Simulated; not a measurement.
# SrTlW: a trial structure relaxed

Aim: relax a trial structure of SrTlW and see where it ends.

Method: DFT PBE, scalar-relativistic, plane waves, PAW.

## (1) Starting point

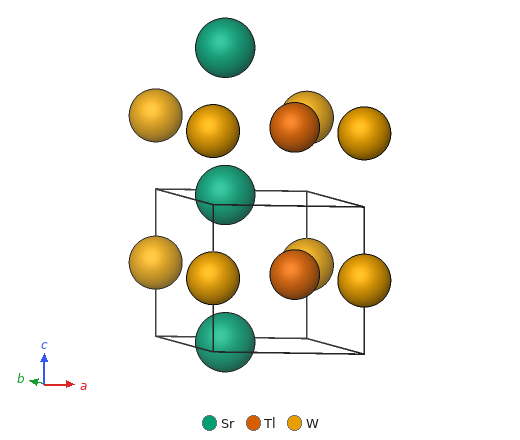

Start, viewed slightly off an axis; strontium teal, thallium orange, tungsten amber. 1×1×2 cells are drawn. Atoms on the faces are drawn again on the opposite ones.

As a file:

```xyz
3
Lattice="4.7290 0.0000 0.0000 -2.3645 4.0954 0.0000 0.0000 0.0000 4.5868" Properties=species:S:1:pos:R:3 pbc="T T T"
Sr    0.0000    2.7303    0.0000
Tl    2.3645    1.3651    2.2934
W     0.0000    0.0000    2.2934
```

A structure generator made this guess: species swapped into a database cell of NdAlGa (P-6m2, No. 187), with Sr on the Nd sites, Tl on the Al sites and W on the Ga sites. Lengths come from tabulated atomic sizes and are only a guess.

## (2) A first look at the guess

The input, input.yaml:

```yaml
crystal:
  lattice:
    - [4.72896041, 0.0, 0.0]
    - [-2.36448021, 4.09539985, 0.0]
    - [0.0, 0.0, 4.58675417]
  atoms:
    - { symbol: Sr, position: [0.33333333, 0.66666667, 0.0] }
    - { symbol: Tl, position: [0.66666667, 0.33333333, 0.5] }
    - { symbol: W, position: [0.0, 0.0, 0.5] }
basis:
  ecutwfc: 420
kpoints:
  mp_grid: { grid: [6, 6, 4] }
hamiltonian:
  xc: pbe
scf:
  occupations: { method: gaussian, width: 0.1 }
  lower_state_search: "off"
output:
  forces: true
  stress: true
  eigenvalues: true
```

Launch:

```sh
$ dft run input.yaml --threads 1 --pin off --max-ram 2048MiB --backend cpu --events-out ev --progress --plain --runs-dir out
```

Output (excerpt; [...] marks lines left out):

```text
[...]
SCF converged after 8 iterations
Free energy (F): -25369.724888 eV
[...]
E sigma→0 (E₀):  -25369.707343 eV
Entropy (-TS):   -0.035090 eV (-11.697 meV/atom)
Fermi energy:    10.052588 eV
[...]
--- Forces (eV/Å), atoms counted from 1 ---
  atom   1  Sr    -0.00000000     0.00000000     0.00000000
  atom   2  Tl     0.00000000    -0.00000000     0.00000000
  atom   3  W     -0.00000000    -0.00000000     0.00000000
[...]
--- Stress (GPa, compression-positive) ---
       -0.043750       0.000000       0.000000
        0.000000      -0.043750       0.000000
        0.000000       0.000000      -2.429805
  P = ⅓ Tr σ = -0.8391 GPa (-8.391 kbar)
--- Band table (eV; the first three rows and the last of 21) ---
  k-point 0: bands = ["-63.6650", "-27.9998", "-27.9998", "-27.7602", "-25.0301", "-7.0536", "-7.0503", "-7.0503", "-1.3932", "-1.3509", "-1.3509", "-1.2489", "-1.2489", "1.9895", "8.2808", "8.2808", "8.6860", "10.1203", "10.1203", "11.4558", "12.1173", "12.2957", "12.2957"]
[...]
```

Run time: 3.3 s. Hardware: 1 thread of Intel Xeon Platinum 8275CL at 3.00GHz (Skylake/Cascade Lake), shared host; peak memory 0.43 GiB.

The probe gives pressure -0.8 GPa, largest force 0.00 eV/Å, gap on this mesh none (metal). The coarse relaxation is skipped.

[end of part 1 of 3]
